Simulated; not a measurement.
# PH4Cl (model structure): second-harmonic generation and kin

How strongly does PH4Cl (model structure) double the frequency of light? The cell was made here by substitution or stacking, whether or not such a phase is known. It was built so: All Br replaced by Cl and N replaced by P in the P-43m structure of H4BrN.

Main program and level: unnamed code; DFT, PBE, plane-wave PAW, default files, scalar-relativistic, independent-particle optical response without local fields.

## (1) Starting point

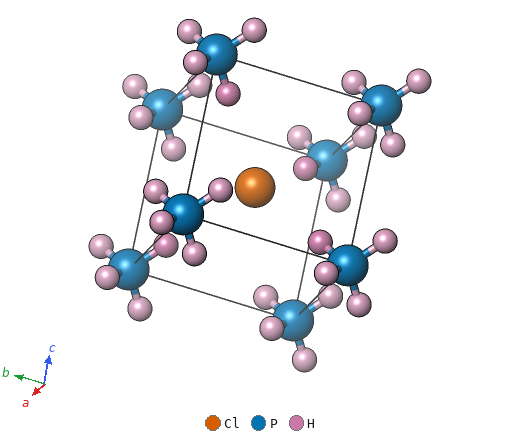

Start, viewed from a free direction; chlorine orange, phosphorus blue, hydrogen pink. Some periodic images of atoms are drawn too.

## (2) Relaxation

The structure was built or cut out here, so it is relaxed before any spectrum is computed.

This step: DFT, PBE, plane-wave PAW, default files, scalar-relativistic, relaxation.

File input.yaml:

```yaml
crystal:
  lattice:
    - [4.20571429, 0.0, 0.0]
    - [0.0, 4.20571429, 0.0]
    - [0.0, 0.0, 4.20571429]
  atoms:
    - { symbol: Cl, position: [0.5, 0.5, 0.5] }
    - { symbol: P, position: [0.0, 0.0, 0.0] }
    - { symbol: H, position: [0.852, 0.148, 0.852] }
    - { symbol: H, position: [0.852, 0.852, 0.148] }
    - { symbol: H, position: [0.148, 0.852, 0.852] }
    - { symbol: H, position: [0.148, 0.148, 0.148] }
kpoints:
  mp_grid: { grid: [5, 5, 5] }
scf:
  occupations: { method: fermi_dirac, width: 0.05 }
hamiltonian:
  xc: pbe
  pseudopotentials: { kind: paw }
output:
  forces: true
  stress: true
relax:
  f_tol: 0.02
  max_steps: 50
  cell: {}
```

Started as:

```console
$ dft run input.yaml --threads 2 --pin off --max-ram 5120MiB --backend cpu --events-out ev --progress --plain --runs-dir out
```

Numbers of over 12 decimals in the logs are rounded to 6 here.

The log of the run:

```text
Engine: dft, x86_64-unknown-linux-gnu
Pseudopotentials: kind: paw
Pseudopotential: Cl, paw, valence charge 7, recommended cutoff 420 eV (normal), Cl.paw
Pseudopotential: P, paw, valence charge 5, recommended cutoff 420 eV (normal), P.paw
Pseudopotential: H, paw, valence charge 1, recommended cutoff 420 eV (normal), H.paw
Functional definition: PBE
  parameter kappa = 0.804
[...]
cell:  # Å, volume = 79.5574 Å³
    - [4.300908, 0, 0]
    - [0, 4.300908, 0]
    - [0, 0, 4.300908]
  atoms:
    - { symbol: Cl, position: [0.5, 0.5, 0.5] }
    - { symbol: P, position: [-9.538327526752558e-19, -2.0580445429344527e-18, -1.370597513979312e-18] }
    - { symbol: H, position: [0.808087, 0.191913, 0.808087] }
    - { symbol: H, position: [0.808087, 0.808087, 0.191913] }
    - { symbol: H, position: [0.191913, 0.808087, 0.808087] }
    - { symbol: H, position: [0.191913, 0.191913, 0.191913] }
[key lines of the parts left out:]
SCF converged after 6 iterations
Free energy (F): -1899.983298 eV
Fermi energy:    2.583528 eV
P = ⅓ Tr σ = -0.0144 GPa (-0.144 kbar)
```

Wall time 2.2 s (2 threads of AMD EPYC 9R45, shared host); peak memory 0.39 GiB.

Step by step:

| step | energy less that of the first step (eV) | largest force component (eV/Å) | pressure (GPa) | volume (Å³) |
| --- | --- | --- | --- | --- |
| 1 | 0.0000 | 9.9176 | 53.09 | 74.39 |
| 2 | -7.0097 | 3.3173 | 19.37 | 78.08 |
| 3 | -8.3903 | 1.2516 | 5.11 | 90.07 |
| 4 | -8.7424 | 0.4265 | 1.16 | 86.79 |
| 5 | -8.8271 | 0.1135 | 0.27 | 81.55 |
| 6 | -8.8362 | 0.0177 | 0.14 | 79.45 |
| 7 | -8.8362 | 0.0018 | 0.01 | 79.56 |
| 8* | -8.8404 | 0.0007 | -0.01 | 79.56 |

Relaxation steps marked * repeat the geometry before them on a plane-wave basis chosen anew for their cell, so energy and pressure can jump there.

The run keeps the 24 symmetry operations that it works with, so distortions that break them were not tested.

| conventional cell, symmetrised | before | after | change |
| --- | --- | --- | --- |
| a (Å) | 4.206 | 4.301 | +2.3 % |
| b (Å) | 4.206 | 4.301 | +2.3 % |
| c (Å) | 4.206 | 4.301 | +2.3 % |
| volume (Å³/atom) | 12.40 | 13.26 | +6.9 % |

The atoms that moved most (Å, as changes of fractional coordinates times the final cell):

| atom | dx | dy | dz | length |
| --- | --- | --- | --- | --- |
| H6 | 0.189 | 0.189 | 0.189 | 0.327 |
| H4 | -0.189 | -0.189 | 0.189 | 0.327 |
| H5 | 0.189 | -0.189 | -0.189 | 0.327 |
| H3 | -0.189 | 0.189 | -0.189 | 0.327 |

The relaxed structure:

```xyz
6
Lattice="4.3009 0.0000 0.0000 0.0000 4.3009 0.0000 0.0000 0.0000 4.3009" Properties=species:S:1:pos:R:3 pbc="T T T"
Cl    2.1505    2.1505    2.1505
P     0.0000    0.0000    0.0000
H     3.4755    0.8254    3.4755
H     3.4755    3.4755    0.8254
H     0.8254    3.4755    3.4755
H     0.8254    0.8254    0.8254
```

The relaxation ends with a largest force component of 7.3e-4 eV/Å and a pressure of -0.01 GPa.

## (3) Ground state and bands

First the ground state: is it a metal or has it a gap?

This step: DFT, PBE, plane-wave PAW, default files, scalar-relativistic, ground state.

File input.yaml:

```yaml
crystal:
  lattice:
    - [4.3009083819, 0.0, 0.0]
    - [0.0, 4.3009083819, 0.0]
    - [0.0, 0.0, 4.3009083819]
  atoms:
    - { symbol: Cl, position: [0.5, 0.5, 0.5] }
    - { symbol: P, position: [0.0, 0.0, 0.0] }
    - { symbol: H, position: [0.8080874739, 0.1919125261, 0.8080874739] }
    - { symbol: H, position: [0.8080874739, 0.8080874739, 0.1919125261] }
    - { symbol: H, position: [0.1919125261, 0.8080874739, 0.8080874739] }
    - { symbol: H, position: [0.1919125261, 0.1919125261, 0.1919125261] }
kpoints:
  mp_grid: { grid: [5, 5, 5] }
  band_path:
    path:
      - [[0.0, 0.0, 0.0], [0.0, 0.5, 0.0], [0.5, 0.5, 0.0], [0.0, 0.0, 0.0], [0.5, 0.5, 0.5], [0.0, 0.5, 0.0]]
      - [[0.5, 0.5, 0.0], [0.5, 0.5, 0.5]]
    npoints: 11
scf:
  occupations: { method: fermi_dirac, width: 0.05 }
  n_extra_bands: 10
hamiltonian:
  xc: pbe
  pseudopotentials: { kind: paw }
output:
  forces: true
  stress: true
  populations: true
  write_bands: true
  write_density: true
  write_potential: true
  elf: true
  volumetric_format: npy
```

The log of the run:

```text
[...]
Crystal: 6 atoms, lattice volume = 79.557 Å³
Basis set: ecut = 420 eV, 1551 PW (Γ), exchange–correlation on 60×60×60 points (8 copies of the dense FFT grid, shifted against one another)
Bands: 18, of which v1, the nominal top of the filled ones, is band 8 counted from 1 (7 counted from 0)
[...]
k-points: 10 of 125 (time reversal used)
[...]
SCF 1 converged in 6 iterations: F = -1899.983298 eV  dr2 = 2.61e-8
[...]
SCF converged after 6 iterations
Free energy (F): -1899.983298 eV
[...]
Fermi energy:    2.583568 eV
[...]
```

Wall time 1.1 s (2 threads); peak memory 0.38 GiB.

Read-outs, printed or worked out from the files:

```
free energy                  : -1899.9833 eV
Fermi energy                 : 2.584 eV
gap by band count            : 4.852 eV
electrons                    : 16
symmetry operations          : 24
pressure                     : -0.01439 GPa
gap on the k-mesh            : 4.852 eV
volume                       : 79.56 Å³
gap on the path              : 4.608 eV
least direct gap on the path : 4.815 eV
```

There is a gap, 4.61 eV on the path. The cell is left with a pressure of 0.0 GPa after its relaxation.

## (4) Spectrum

With the density converged, the vertical transitions are summed over the zone.

This step: DFT, PBE, plane-wave PAW, default files, scalar-relativistic, independent-particle optical response without local fields.

input.yaml, the sections that differ from step 3:

```yaml
kpoints:
  mp_grid: { grid: [5, 5, 5] }
scf:
  occupations: { method: fixed }
output:
  optics:
    e_range: [0, 20]
    de: 0.05
    sigma: 0.1
    nscf_kmesh: { grid: [6, 6, 6] }
    bands: auto
# crystal, hamiltonian: as in step 3
```

The log of the run:

```text
[...]
Crystal: 6 atoms, lattice volume = 79.557 Å³
Basis set: ecut = 420 eV, 1551 PW (Γ)
Bands: 14, of which v1, the nominal top of the filled ones, is band 8 counted from 1 (7 counted from 0)
Symmetry: 24 space group operations
[...]
k-points: 10 of 125 (time reversal used)
[...]
SCF iter   1: F=—  HF=-1900.012989 eV  |F-HF|=—  |Δ(HF+E_count)|=         —  Δρ=5.91e-3  dr2=8.56e-2  ethr=1.77e-3  ⟨swp⟩=5.0  Hψ=793  notcnv=0  defer=30
[...]
SCF iter   8: F=-1899.983306 eV  HF=-1899.983306 eV  |F-HF|=7.73e-12  |Δ(HF+E_count)|=  6.03e-10  Δρ=1.19e-7  dr2=6.61e-12  ethr=1.00e-12  ⟨swp⟩=9.3  Hψ=899  notcnv=0
SCF 1 converged in 8 iterations: F = -1899.983306 eV  dr2 = 6.61e-12
[...]
NSCF: frozen V_eff on 20 k-points
output.optics: what the bands over the 49 summed would add to eps1, eps2 and the energy-loss function is held between a lower and an upper bound (5 Lanczos steps). eps1, eps2 and their loss function (loss_summed_bands) are given on every row as the summed bands alone make them. Along an axis, on a row where the two bounds hold the loss function to about 1 % of the greater of itself and 0.5 % of |1/eps|, its cell (loss_completed) is given, with the completed eps1 and eps2 that it is formed of (a cell that is left empty reads nan in the table and null in the record). The two bounds hold it so along every axis on all 401 rows up to 20.000 eV. [rest of the remark cut]
SCF converged after 8 iterations
Free energy (F): -1899.983306 eV
[...]
Internal energy: -1899.983306 eV  (E = F + TS)
E sigma→0 (E₀):  -1899.983306 eV
Fermi energy:    0.181391 eV
[...]
--- Band table (eV; the first three rows and the last of 10) ---
  k-point 0: bands = [... 4 lower, -4.4036, 0.1814, 0.1814, 0.1814, 5.2118, 6.1862, 6.1862, 6.7753, ... 2 higher]
  k-point 1: bands = [... 4 lower, -4.3438, -0.2303, 0.0552, 0.0552, 5.8817, 6.4183, 6.4533, 6.7532, ... 2 higher]
  k-point 2: bands = [... 4 lower, -4.2402, -0.7879, -0.1556, -0.1556, 6.6763, 6.7564, 6.7564, 7.1192, ... 2 higher]
  k-point 9: bands = [... 4 lower, -4.7708, -0.7181, -0.7181, -0.5561, 5.5445, 6.1260, 6.1260, 8.2877, ... 2 higher]
```

Run time: 6 s. Hardware: 2 threads; peak memory 0.57 GiB; 12 s of CPU time.

The column dr2 measures how far the density is from self-consistency, as an energy; F and HF (Harris–Foulkes) agree once it is small.

This step gave:

| Item | Value |
| --- | --- |
| electronic dielectric constant ε∞, mean over x, y and z (by symmetry where fewer were run) | 3.619 |
| absorption onset, first axis (α over 10⁴ cm⁻¹, or the direct gap if that lies higher) | 4.815 eV |
| main peak of Im epsilon, first axis | 5.834 eV |
| least direct gap on the mesh | 4.815 eV |
| bands summed | 49 |
| spectra valid up to | 33.02 eV |
| program's estimate of the k-sum error in Im epsilon | 0.06 % |
| electrons in the f-sum | 13.64 |

The Im ε, any direction has structure finer than the step of the table below, so its rows give means over 2 eV, whole bins alone (the curve runs from 0 to 20 eV). Peaks (eV: height): 5.8: 10.8, 10.8: 7.85.

Im ε, any direction against photon energy; means over each step:

| photon energy (eV) | Im ε, any direction |
| --- | --- |
| 2 | 0 |
| 4 | 0.0699 |
| 6 | 6.00 |
| 8 | 1.35 |
| 10 | 3.79 |
| 12 | 3.02 |
| 14 | 1.46 |
| 16 | 0.772 |
| 18 | 0.586 |

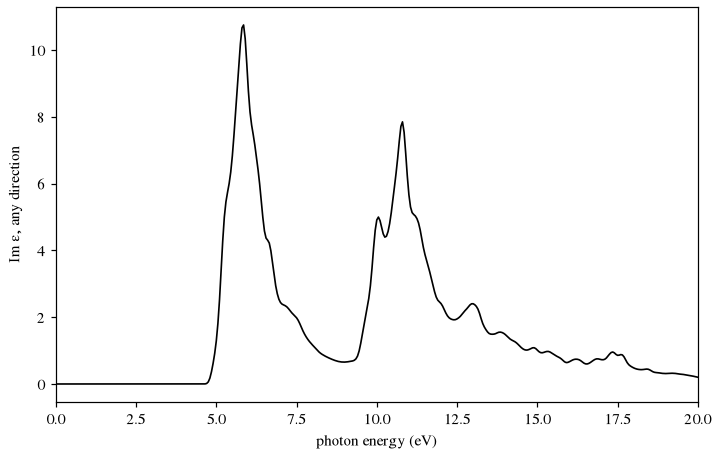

Im ε, any direction, plotted against photon energy.

## (5) Second-order susceptibility

The static χ(2) follows from first-order wave functions by the 2n+1 theorem, local fields included.

This step: DFT, PBE, plane-wave PAW, default files, scalar-relativistic, static second-order response by perturbation theory.

Changes to input.yaml since step 4:

```diff
@@ -19,8 +19,3 @@
   pseudopotentials: { kind: paw }
-output:
-  optics:
-    e_range: [0, 20]
-    de: 0.05
-    sigma: 0.1
-    nscf_kmesh: { grid: [6, 6, 6] }
-    bands: auto
+dielectric:
+  raman: true
```

The log of the run:

```text
[...]
Crystal: 6 atoms, lattice volume = 79.557 Å³
Basis set: ecut = 420 eV, 1551 PW (Γ), exchange–correlation on 60×60×60 points (8 copies of the dense FFT grid, shifted against one another)
Bands: 14, of which v1, the nominal top of the filled ones, is band 8 counted from 1 (7 counted from 0)
[...]
k-points: 27 of 125 (irreducible under 4 space group operations, time reversal used)
[...]
SCF 1 converged in 8 iterations: F = -1899.983298 eV  dr2 = 6.19e-12
[...]
DFPT response loops at Γ: preconditioner auto → none (the input reference at scf.mixing.eps_inf says where Resta's filter doesn't serve); β = 0.50; Broyden in place of MSR1
[...]
Bands: 9, of which v1, the nominal top of the filled ones, is band 8 counted from 1 (7 counted from 0)
k-points: 10 of 216 (time reversal used)
[...]
SCF 1 converged in 5 iterations: F = -1899.981534 eV  dr2 = 2.13e-11
[...]
SCF converged after 8 iterations
Free energy (F): -1899.983298 eV
[...]
Fermi energy:    0.181387 eV
[...]
ε∞ (high-frequency dielectric tensor):
[...]
solved inside a basis spanned on kpoints, on 6×6×6 k-points: ε∞ is read to err by 8.1e-3, Z* by 7.8e-3 e (field_mesh: kpoints solves on kpoints); Z* is corrected for what the basis lacks
[...]
```

Run time: 13 s. Hardware: 2 threads; peak memory 0.59 GiB.

This step gave:

- largest chi(2) component at low energy: 12.30 pm/V

Static second-order susceptibility; symmetry ties some of these components together. Chi2, by row:

| component | χ(2) (pm/V) | d (pm/V) |
| --- | --- | --- |
| xyz | 12.3 | 6.15 |

## (6) Results

| Property | Result |
| --- | --- |
| gap on the path | 4.61 eV |
| least direct gap on the path | 4.82 eV |
| electronic dielectric constant ε∞, mean over x, y and z (by symmetry where fewer were run) (independent particles) | 3.62 |
| absorption onset, first axis (α over 10⁴ cm⁻¹, or the direct gap if that lies higher) | 4.82 eV |
| main peak of Im epsilon, first axis | 5.83 eV |
| largest chi(2) component at low energy (second-order susceptibility) | 12.3 pm/V |

In words: The largest component at low energy is 12.3 pm/V. In the base spectrum excitons and phonon-assisted transitions are missing, and so are local fields; PBE gaps are as a rule too small, which pulls the onset down and ε∞ up. In the base run ε includes the program's bounded estimate of what the bands above those summed add.

[Logs are printed without paths, hosts, clocks, repeated set-up lines and the standing remarks that a program may print on its own settings, such as how far it seeks lower states.]

[Hosts, paths, dates, database ids (printed as entryN), source tags and the programs' standing remarks are cut or masked in the printed files.]
